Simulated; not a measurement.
# Single-point calculation, with input and output: NaF

NaF (Cm, 2 atoms in the cell), computed with DFT PBEsol, scalar-relativistic, plane waves, PAW, no spin polarisation.

The structure derives from an entry of the Crystallography Open Database. It belongs to a series of runs on one base structure; here: atom 1 (Na) moved by (-0.450, -0.225) A along y and z. Figures and captions count atoms from 1; the log counts them from 0 in places.

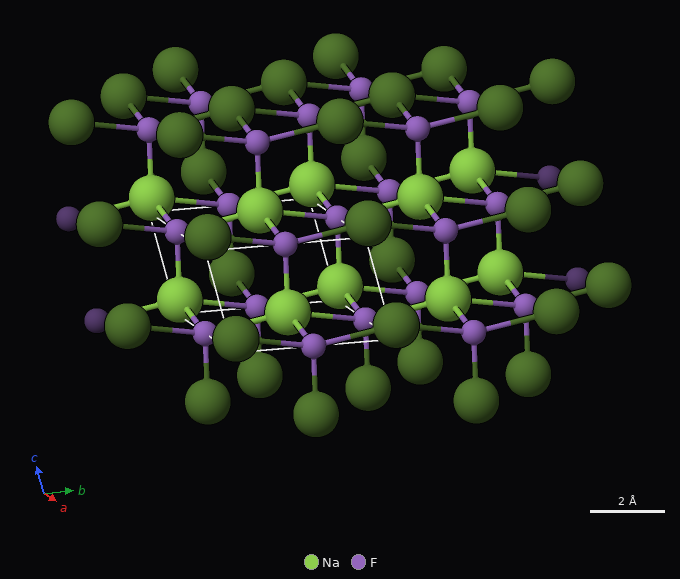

The input geometry (ball-and-stick view of the cell 2 times as large as that of the calculation, set on its symmetry axes, repeated 1 × 2 × 2, seen slightly off an axis; neighbours outside the cell are drawn fainter). An atom can appear more than once, as a periodic image.

Input file:
```yaml
crystal:
  lattice:
    - [0.0, 2.3233, 2.3233]
    - [2.3233, 0.0, 2.3233]
    - [2.3233, 2.3233, 0.0]
  atoms:
    - { symbol: Na, position: [-0.1452675074, 0.0484225025, -0.0484225025] }
    - { symbol: F, position: [0.5, 0.5, 0.5] }
basis:
  ecutwfc: 420
kpoints:
  mp_grid: { grid: [8, 8, 8] }
hamiltonian:
  xc: pbesol
scf:
  occupations: { method: gaussian, width: 0.05 }
output:
  forces: true
  stress: true
  eigenvalues: true
  write_density: true
  write_potential: true
  elf: true
  volumetric_format: npy
```

Machine: 1 thread of Arm Neoverse V2, 24 GiB of memory available, shared host.

Command:
```bash
dft run input.yaml --threads 1 --pin off --max-ram 2560MiB --backend cpu --events-out ev --progress --plain --runs-dir out
```

Output:
```
Engine: dft, aarch64-unknown-linux-gnu
Pseudopotentials: kind: paw
Pseudopotential: Na, paw, valence charge 9, recommended cutoff 420 eV (normal), Na.paw
Pseudopotential: F, paw, valence charge 7, recommended cutoff 420 eV (normal), F.paw
Functional definition: PBEsol
  exchange = pbesol_x
  correlation = pbesol_c
Crystal: 2 atoms, lattice volume = 25.081 Å³
Basis set: ecut = 420 eV, 531 PW (Γ), exchange–correlation on 48×48×48 points (8 copies of the dense FFT grid, shifted against one another)
Bands: 12, of which v1, the nominal top of the filled ones, is band 8 counted from 1 (7 counted from 0)
Symmetry: 2 space group operations
Space group: Cm (ITA 8), of the structure as read, at distance tolerance 2.9e-5 Å
k-points: 150 of 512 (time reversal used)
Non-local potential: Na, projectors of the file, l = 0: 3, l = 1: 2, l = 2: 1
Non-local potential: F, projectors of the file, l = 0: 2, l = 1: 2, l = 2: 1
PAW form: soft (Blöchl's): semilocal exchange-correlation on the pseudo side does not see the compensation charge
PAW frozen core: Na, regenerated for the run's functional, and the local potential with it (the file was generated under x = pbe(κ = 0.804, μ = 0.2195149727645171), c = pbe(β = 0.06672455060314922))
PAW frozen core: F, regenerated for the run's functional, and the local potential with it (the file was generated under x = pbe(κ = 0.804, μ = 0.2195149727645171), c = pbe(β = 0.06672455060314922))
PAW one-centre angular grid: Na, 110 points (default); XC on 64 Gauss nodes
PAW one-centre angular grid: F, 110 points (default); XC on 64 Gauss nodes
Initial density: superposition of atomic densities (neutral atoms: chi_scale 0, normalization atom), corrected by the library's trained network
Initial wavefunctions: pseudopotential atomic-orbital guess
Functional: x = pbesol(κ = 0.804, μ = 0.12345679012345678), c = pbesol(β = 0.046)
SCF iter   1: F=—  HF=-2278.546058 eV  |F-HF|=—  |Δ(HF+E_count)|=         —  Δρ=1.15e-2  dr2=1.98e-2  ethr=1.77e-3  ⟨swp⟩=5.3  Hψ=10204  notcnv=0
preconditioner: auto → none  [insulator: Δε(μ)=5.968 eV  Ē_g=25.884 eV  σ=0.050 eV  W_gap=1.00  n_scr=8 (ndim 8)  ℏωp=27.7 eV  f_vac=0.150  D(μ)=0.00/eV (n_scr^D=0)  ε∞_Penn≈2.1]
SCF iter   2: F=—  HF=-2278.540314 eV  |F-HF|=—  |Δ(HF+E_count)|=   5.74e-3  Δρ=5.08e-3  dr2=3.65e-3  ethr=1.23e-4  ⟨swp⟩=2.0  Hψ=4072  notcnv=0
SCF iter   3: F=—  HF=-2278.539207 eV  |F-HF|=—  |Δ(HF+E_count)|=   1.11e-3  Δρ=5.42e-4  dr2=3.80e-5  ethr=2.28e-5  ⟨swp⟩=2.0  Hψ=2683  notcnv=0
SCF iter   4: F=—  HF=-2278.539236 eV  |F-HF|=—  |Δ(HF+E_count)|=   2.86e-5  Δρ=1.31e-4  dr2=1.75e-6  ethr=2.37e-7  ⟨swp⟩=2.0  Hψ=3000  notcnv=0
SCF iter   5: F=—  HF=-2278.539242 eV  |F-HF|=—  |Δ(HF+E_count)|=   6.07e-6  Δρ=4.34e-5  dr2=2.42e-7  ethr=1.09e-8  ⟨swp⟩=2.0  Hψ=2850  notcnv=0
SCF iter   6: F=-2278.539242 eV  HF=-2278.539242 eV  |F-HF|=2.41e-9  |Δ(HF+E_count)|=   4.29e-8  Δρ=8.63e-6  dr2=8.30e-9  ethr=6.25e-10  ⟨swp⟩=8.5  Hψ=11836  notcnv=0
SCF 1 converged in 6 iterations: F = -2278.539242 eV  dr2 = 8.30e-9
  greatest PAW one-centre occupation: 0.999 electrons in one spin orbital (limit 2), on the Na atom at site 0 (counted from 0), in its partial waves of l = 0
SCF converged after 6 iterations
Free energy (F): -2278.539242 eV
Harris-Foulkes:  -2278.539242 eV  (|F-HF|=2.41e-9)
Internal energy: -2278.539242 eV  (E = F + TS)
E sigma→0 (E₀):  -2278.539242 eV
Fermi energy:    3.878745 eV
--- Per-component energies (eV) ---
  E_band       = -233.092015
  E_kinetic    = 329.699926
  E_local      = -1737.460741  (includes V_loc(G=0)·N_el)
  E_nonlocal   = 190.359972
  E_hartree    = 620.832993
  E_xc         = -118.343389
  E_vxc        = -152.798081  (∫ρ·V_xc dr)
  E_paw        = -447.159176  (= ΣΔE_a)
  E_vpaw       = -104.564218  (= ΣTr[D̂ρ^β])
  E_aug_tail   = 0.002005  (compensation charges beyond the density's cutoff)
  E_ewald      = -1116.567968
  E_core_change = 0.097136  (= ΣΔE_core)
  E_smearing   = -0.000000  (= −TS)
  E_closure    = -0.000000  (closes the sum)
  Σ components = -2278.539242   (vs F -2278.539242, Δ=0.00e0)
--- Forces (eV/Å), atoms counted from 1 ---
  atom   1  Na     0.00000000     2.17393212     0.20271084
  atom   2  F      0.00000000    -2.17393196    -0.20270463
  max |Σ_I F_I| component: 6.22e-6 eV/Å
--- Stress (GPa, compression-positive) ---
       -1.881312       0.000000       0.000000
        0.000000      23.602904      -4.073736
        0.000000      -4.073734       2.756376
  P = ⅓ Tr σ = 8.1593 GPa (81.593 kbar)
--- Band table (eV; the first three rows and the last of 150) ---
  k-point 0: bands = ["-45.7363", "-18.6173", "-17.7716", "-17.7678", "-17.3894", "0.7612", "0.7778", "0.8205", "6.9370", "19.7126", "20.3456", "20.4985"]
  k-point 1: bands = ["-45.7341", "-18.7086", "-17.7915", "-17.7719", "-17.2613", "0.4908", "0.7472", "0.8071", "7.4652", "17.9658", "20.2117", "20.5452"]
  k-point 2: bands = ["-45.7287", "-18.8889", "-17.8118", "-17.7798", "-17.0219", "-0.0644", "0.6900", "0.7642", "8.7478", "15.7523", "20.3096", "20.5053"]
  k-point 149: bands = ["-45.7175", "-18.7708", "-17.9151", "-17.8189", "-17.0392", "-0.4095", "0.3371", "0.5060", "13.2882", "14.1237", "14.4333", "20.0207"]
```

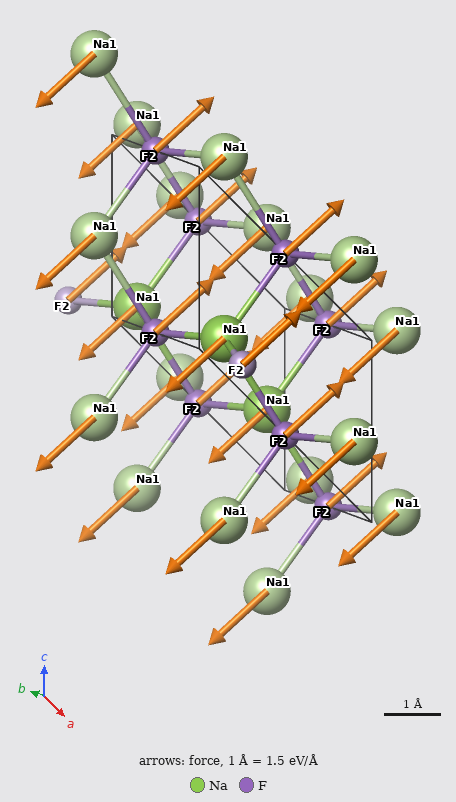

Forces on the atoms as orange arrows (ball-and-stick view of the cell 2 times as large as that of the calculation, set on its symmetry axes, seen slightly off an axis; neighbours outside the cell are drawn fainter; atoms are numbered from 1 in the order of the input). The largest act on Na1 (2.18 eV/Å); F2 (2.18 eV/Å). The geometry is not a stationary point of this energy.

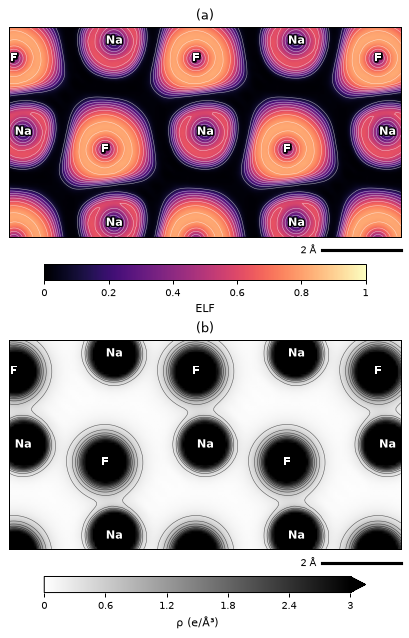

(a) electron localisation function; (b) valence electron density on the (010) plane of the conventional cell. Na–F (1.89 Å): the density is about 0.44 e/Å³ at the midpoint; the ELF is about 0.10 at the midpoint. Na–F (2.15 Å): ρ at the midpoint is about 0.23 e/Å³; the ELF is about 0.05 at the midpoint, as expected for two separate closed shells. Away from the nuclei the density in this plane falls to 0.02 e/Å³ at its lowest. The strong features right at Na lie inside the PAW spheres (semicore, d or f shells) and say nothing about bonding. The fields are those of the smooth PAW valence density.

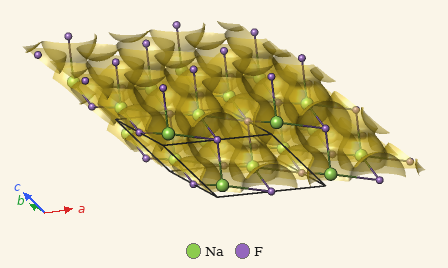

Isosurface of the valence charge density (pseudo) at 0.15 e/Å³ (yellow), seen at an oblique angle. Sticks mark near contacts. The outline is the cell set on symmetry axes. At this value the density is joined into chains; it holds about 95 % of the electrons treated as valence (semicore included). On the grid the lowest density along these lines, outside the cores, is 0.41 e/Å³ (Na–F, 1.89 Å) and 0.21 e/Å³ (Na–F, 2.15 Å).

Key numbers:

```csv
quantity,value
outcome,converged
space group (tolerance 0.01 Å),Cm (8)
electrons treated,16
free energy,−2278.5392 eV
Fermi energy,3.879 eV
gap on the k-point mesh,6.12 eV
pressure,8.16 GPa
largest force (length of the vector),2.183 eV/Å
wall time,4.5 s
peak memory,0.32 GiB
```
